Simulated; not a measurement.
# How the atoms sit in Sc₂Te₃

Sc₂Te₃, triclinic, space group P1̄ (No. 2), a = 7.182 Å, b = 7.183 Å, c = 13.827 Å, α = 80.1°, β = 85.0° and γ = 60.0°. This is the relaxed structure, by r²SCAN.

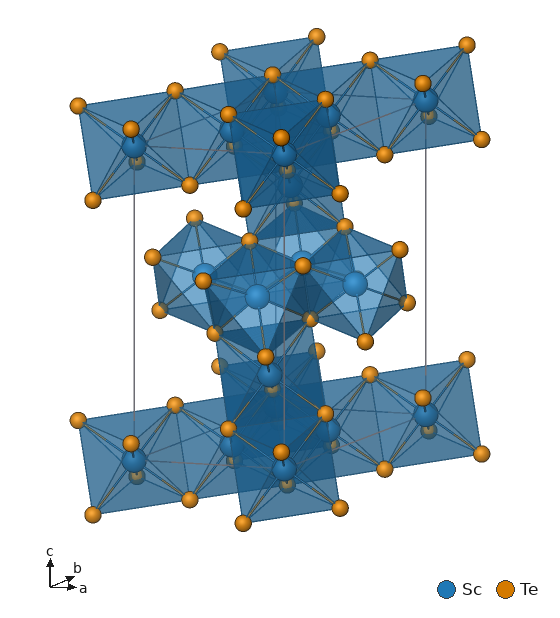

The Sc atoms sit inside the shaded polyhedra. The frame is the conventional cell. Atoms beyond the cell are drawn where they complete the neighbours of those inside.

Each Sc has six Te neighbours, 2.90–2.96 Å away, at the corners of an octahedron. The ScTe₆ octahedra share faces, edges and corners with one another. Each Te is bound to four Sc. The bonds link all atoms into one three-dimensional net.

With 4 formula units in a cell of 608.6 Å³ the density is 5.16 g/cm³. The run says nothing on whether this crystal structure is the stable one.

Run time: 19 min on 4 threads of Arm Neoverse V1, shared host (cell relaxation, r2SCAN, Sc2Te3, 20 atoms, k-mesh 7×7×3, cutoff 500 eV).
